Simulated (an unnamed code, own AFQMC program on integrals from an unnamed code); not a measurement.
# Si2H2 (singlet): quantum Monte Carlo beside coupled cluster at scale of all distances = 1.316, cc-pVDZ, part 2 of 2

unnamed code, Gaussian basis, and an in-house AFQMC program on its integrals; all values are calculated; cc-pVDZ, frozen cores. The steps go on from the part before.

**12. CCSD(T) on UHF**

Contents of in.yaml:

```yaml
crystal:
  periodic: [false, false, false]
  atoms:
    - {symbol: Si, position_ang: [0.000000, 0.084348, 1.323089]}
    - {symbol: Si, position_ang: [0.000000, -0.006109, -1.440808]}
    - {symbol: H, position_ang: [0.000000, -0.502497, 3.198159]}
    - {symbol: H, position_ang: [0.000000, -1.677572, 0.081988]}
basis:
  gaussian: {orbitals: cc-pVDZ}
magnetization: {spin_polarized: true, initial_magnetization: 0}
correlation: {method: ccsd_t, electrons: outside_noble_gas, hamiltonian_folder: ham}
```

On the command line:

```console
dft run in.yaml --threads 1 --pin off --events-out ev --progress --plain --max-ram 1382MiB
```

Standard output, cut to the lines that bear on the results:

```text
Functional definition: HF
  name "HF"
  cite "Fock, Z. Phys. 61, 126 (1930) doi:10.1007/BF01340294"
  parent pbe
[...]
457 factors; integrals over basis functions are off by at most 1.5e-3 eV
[...]
mean field -15750.18525715 eV, -578.8086323414 hartree, gradient 2.4e-6 eV, S^2 1.347347; 24 other end points of the search recorded, 0 dependent functions left out
determinant -15750.18525715 eV, -578.8086323414 hartree, with singles and doubles -15755.64888350 eV, -579.0094169064 hartree
determinant -15749.76278641 eV, -578.7931068281 hartree, with singles and doubles -15755.50551632 eV, -579.0041482596 hartree
determinant -15749.46454335 eV, -578.7821465976 hartree, with singles and doubles -15755.04593266 eV, -578.9872588715 hartree
determinant -15749.44666944 eV, -578.7814897435 hartree, with singles and doubles -15755.06530057 eV, -578.9879706293 hartree
[...]
determinant -15750.18525715 eV, -578.8086323414 hartree, with singles and doubles -15755.69817044 eV, -579.0112281680 hartree
determinant -15749.76278641 eV, -578.7931068281 hartree, with singles and doubles -15755.63805523 eV, -579.0090189747 hartree
determinant -15749.02803182 eV, -578.7661050948 hartree, with singles and doubles -15755.69472590 eV, -579.0111015835 hartree
determinant -15747.53966391 eV, -578.7114085828 hartree, with singles and doubles -15753.59706016 eV, -578.9340137893 hartree
10 core orbitals not correlated: weight in the atoms' cores, before any rotation towards them, 1.000 or more for the frozen orbitals, at most 0.000 for the correlated occupied ones
reference -15750.18525715 eV, -578.8086323414 hartree; 5, 5 occupied and 31, 31 virtual orbitals, 457 factors
second order -3.97014159 eV of doubles, -0.00000000 eV of singles
cycle   1  -5.51291389 eV  change   -6.0e-7 eV  update   4.2e-6
perturbative correction -0.36075234 eV, -0.0132574041 hartree
Total energy: -15756.05892339 eV, -579.0244855942 hartree
```

It took 48 s on 1 thread of Intel Xeon Platinum 8175M at 2.50GHz (Skylake/Cascade Lake), shared host.

From the report: ⟨S²⟩ of the determinant 1.347 (pure singlet: 0.00); correlation -5.8737 eV; T1 0.086; largest double amplitude 0.17. The determinant of CCSD(T) (⟨S²⟩ 1.35) is far from a pure spin state, so its energy mixes those of several spin states; high orders of coupled cluster remove much of that, low ones don't.

This run also writes the integrals to the folder ham.

**13. CCSDT(Q) on UHF**

in.yaml, as its differences from that of step 12:

```diff
@@ -10,2 +10,2 @@
 magnetization: {spin_polarized: true, initial_magnetization: 0}
-correlation: {method: ccsd_t, electrons: outside_noble_gas, hamiltonian_folder: ham}
+correlation: {method: ccsdt_q, electrons: outside_noble_gas}
```

The command is unchanged.

Standard output, cut to the lines that bear on the results:

```text
Functional definition: HF
  name "HF"
  cite "Fock, Z. Phys. 61, 126 (1930) doi:10.1007/BF01340294"
  parent pbe
[...]
880 factors; integrals over basis functions are off by at most 1.7e-7 eV
[...]
mean field -15750.18530832 eV, -578.8086342219 hartree, gradient 2.4e-6 eV, S^2 1.347362; 24 other end points of the search recorded, 0 dependent functions left out
determinant -15750.18530832 eV, -578.8086342219 hartree, with singles and doubles -15755.64893414 eV, -579.0094187673 hartree
determinant -15749.76282865 eV, -578.7931083803 hartree, with singles and doubles -15755.50556881 eV, -579.0041501887 hartree
determinant -15749.46458678 eV, -578.7821481935 hartree, with singles and doubles -15755.04598579 eV, -578.9872608242 hartree
determinant -15749.44671115 eV, -578.7814912764 hartree, with singles and doubles -15755.06535513 eV, -578.9879726340 hartree
[...]
determinant -15749.76282865 eV, -578.7931083803 hartree, with singles and doubles -15755.63810659 eV, -579.0090208621 hartree
determinant -15749.02807253 eV, -578.7661065910 hartree, with singles and doubles -15755.69477465 eV, -579.0111033750 hartree
determinant -15747.53967682 eV, -578.7114090575 hartree, with singles and doubles -15753.59710728 eV, -578.9340155208 hartree
10 core orbitals not correlated: weight in the atoms' cores, before any rotation towards them, 1.000 or more for the frozen orbitals, at most 0.000 for the correlated occupied ones
reference -15750.18530832 eV, -578.8086342219 hartree; 5, 5 occupied and 31, 31 virtual orbitals, 880 factors
second order -3.97017264 eV of doubles, -0.00000000 eV of singles
cycle   1  -4.74903443 eV  change   -7.8e-1 eV  update   1.2e-1
[...]
cycle  32  -6.09634174 eV  change   -1.4e-7 eV  update   3.5e-7
perturbative correction -0.09495045 eV, -0.0034893648 hartree
Total energy: -15756.37660052 eV, -579.0361600133 hartree
```

Wall time 1.9 min (1 thread of Intel Xeon Platinum 8175M at 2.50GHz (Skylake/Cascade Lake), shared host); peak memory 0.31 GiB.

From the report: ⟨S²⟩ of the determinant 1.347 (pure singlet: 0.00); correlation -6.1913 eV; T1 0.133; largest double amplitude 0.45. The determinant of CCSDT(Q) (⟨S²⟩ 1.35) is far from a pure spin state, so its energy mixes those of several spin states; high orders of coupled cluster remove much of that, low ones don't.

**14. Phaseless AFQMC, CISD trial on UHF**

It reads the integrals that the CCSD(T) run on this determinant wrote.

On the command line:

```console
afqmc ham --method phaseless --trial cisd --walkers 60 --populations 1 --least-time 40 --time-step 0.005 --steps-per-block 50 --equilibration-blocks 40 --max-blocks 300 --target-error 0.00076 --factor-cut 1e-05 --start spin_pure --seed 9076 --release-times 0.24,0.51,0.99,1.62,2.4 --release-step 0.03 --release-every 4 --taylor-order 6
```

Standard output:

```text
orbitals 36  electrons 5 5  factors 255 of 457
reference energy -578.80863234 Eh
CCSD correlation -0.20259488 Eh in 19 cycles, weight of the determinant in the CISD state 0.6903
energy of the start -578.952788 Eh
 block  time / (1/Eh)  mean weight  energy / Eh
     1     0.250  1.0009  -578.971830
     2     0.500  0.9994  -578.982968
     3     0.750  1.0011  -578.995317
     4     1.000  0.9995  -579.003418
     5     1.250  1.0012  -579.008984
     6     1.500  0.9999  -579.015240
     7     1.750  0.9998  -579.010422
     8     2.000  1.0003  -579.012302
     9     2.250  1.0002  -579.018387
    10     2.500  0.9995  -579.024394
    17     4.250  1.0003  -579.064814
    25     6.250  0.9997  -579.042129
    33     8.250  1.0005  -579.028179
    41    10.250  0.9975  -579.025842
    49    12.250  0.9997  -579.021315
    57    14.250  1.0014  -579.040747
    65    16.250  0.9993  -579.030567
    73    18.250  0.9988  -579.019648
    81    20.250  1.0009  -579.026387
    89    22.250  1.0028  -579.042944
    97    24.250  0.9997  -579.030317
   105    26.250  0.9986  -579.030704
   113    28.250  1.0012  -579.031173
   121    30.250  1.0001  -579.034872
   129    32.250  1.0010  -579.024219
   137    34.250  0.9986  -579.019259
   145    36.250  0.9990  -579.026190
   153    38.250  1.0008  -579.026365
   161    40.250  1.0013  -579.022717
   169    42.250  1.0009  -579.037012
   177    44.250  0.9995  -579.040924
   185    46.250  1.0010  -579.028466
   193    48.250  0.9983  -579.033751
   201    50.250  0.9996  -579.043248
   209    52.250  0.9992  -579.031606
   217    54.250  1.0004  -579.023832
   225    56.250  0.9990  -579.045531
   233    58.250  1.0002  -579.033720
   241    60.250  1.0022  -579.025828
   249    62.250  1.0003  -579.019803
   257    64.250  0.9999  -579.020205
   265    66.250  0.9995  -579.048162
   273    68.250  1.0011  -579.044980
   281    70.250  0.9989  -579.036646
   289    72.250  0.9997  -579.026786
   297    74.250  1.0019  -579.023821
   305    76.250  0.9999  -579.050892
   313    78.250  1.0013  -579.030463
   321    80.250  1.0013  -579.028643
   329    82.250  0.9997  -579.033167
   337    84.250  1.0018  -579.035685
blocks merged  error / Eh  count
     1  0.000489  300
     2  0.000637  150
     4  0.000800  75
     8  0.001026  37
    16  0.001203  18
    32  0.001033  9
released: time / (1/Eh)  energy / Eh  error  mean overlap
  0.24  -579.031956  0.000955  1.0048
  0.51  -579.032108  0.000916  0.9993
  0.99  -579.033668  0.001055  0.9887
  1.62  -579.034557  0.001431  0.9851
  2.40  -579.034724  0.001692  0.9815
energy -579.032327 +/- 0.001203 Eh
```

Energy -15756.2723 ± 0.0327 eV. Caveats: constraint bias not in the error; error above the target.

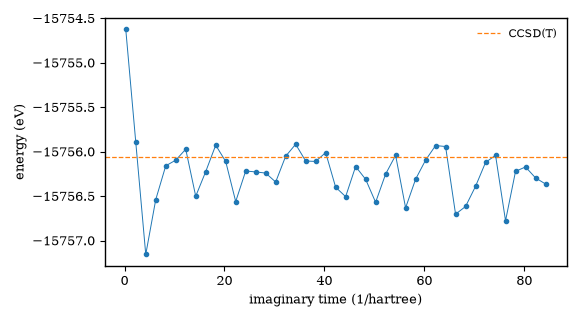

Block energies along the walk.

**15. All levels side by side**

On the RHF determinant, counted from CCSDT(Q) (a yardstick, not exact):

| level | energy (eV) | from CCSDT(Q) (kJ/mol) | statistical error (kJ/mol) |
| --- | --- | --- | --- |
| HF | -15749.0280 | +708.9 |  |
| MP2 | -15754.3988 | +190.7 |  |
| CCSD | -15755.6951 | +65.6 |  |
| CCSD(T) | -15756.2498 | +12.1 |  |
| CCSDT(Q) | -15756.3752 | 0.0 |  |
| Phaseless AFQMC, CISD trial, step 0.005, 60 walkers | -15756.2764 | +9.5 | 4.9 |

On the UHF determinant, counted from CCSDT(Q) (a yardstick, not exact):

| level | energy (eV) | from CCSDT(Q) (kJ/mol) | statistical error (kJ/mol) |
| --- | --- | --- | --- |
| HF | -15750.1853 | +597.4 |  |
| MP2 | -15754.1554 | +214.3 |  |
| CCSD | -15755.6982 | +65.5 |  |
| CCSD(T) | -15756.0589 | +30.7 |  |
| CCSDT(Q) | -15756.3766 | 0.0 |  |
| Phaseless AFQMC, CISD trial, step 0.005, 60 walkers | -15756.2723 | +10.1 | 3.2 |

The functionals' totals stand on their own zeros and serve differences with other points: PBE -15773.768 eV; r2SCAN -15780.004 eV; PBE0 -15774.815 eV; B3LYP -15782.714 eV; wB97M-V -15780.046 eV; B2PLYP -15774.410 eV.

**16. Results**

What follows sums up all 2 parts.

| quantity | value |
| --- | --- |
| CCSD(T) on RHF from CCSDT(Q) | +12.1 kJ/mol |
| Phaseless AFQMC, CISD trial on RHF from CCSDT(Q) | +9.5 ± 4.9 kJ/mol |
| CCSD(T) on UHF from CCSDT(Q) | +30.7 kJ/mol |
| Phaseless AFQMC, CISD trial on UHF from CCSDT(Q) | +10.1 ± 3.2 kJ/mol |

In words: On RHF the phaseless walk with the CISD trial lies +9.5 kJ/mol from CCSDT(Q), within three error bars. On UHF the phaseless walk with the CISD trial lies +10.1 kJ/mol from CCSDT(Q), 3 times its error bar. Error bars are statistical and leave out the constraint, the time step and what remains of the start.
